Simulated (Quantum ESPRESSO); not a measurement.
# Migration path: V_O in SnO₂

An O vacancy in SnO₂ (P4₂/mnm), in a supercell of 72 atoms. A path for an O atom between two relaxed sites was found by the nudged elastic band method with three images, the highest of which climbs to the saddle (PBEsol, Quantum ESPRESSO). Points are images; the line only guides the eye.

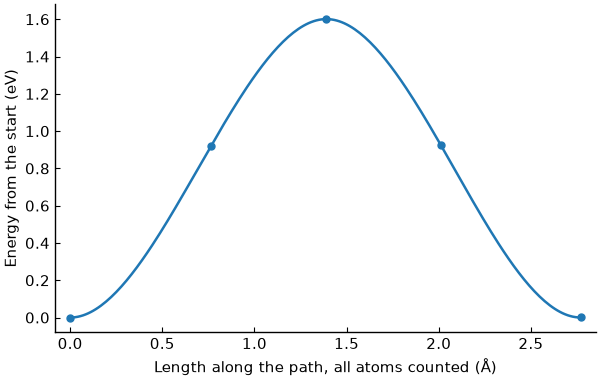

The barrier is 1.60 eV, the same both ways to within 0.01 eV. With an assumed attempt frequency of 10¹³ per second, that means less than one hop in a quarter of an hour at 500 K.

Unless a measurement is named, the values are calculated.

The run (Quantum ESPRESSO's neb.x, nudged elastic band, PBEsol, Sn24O47, 71 atoms, cutoff 489.8 eV) took 84 min on 4 MPI ranks of Arm Neoverse V1, shared host.

[This study's Quantum ESPRESSO runs used version 7.5.]
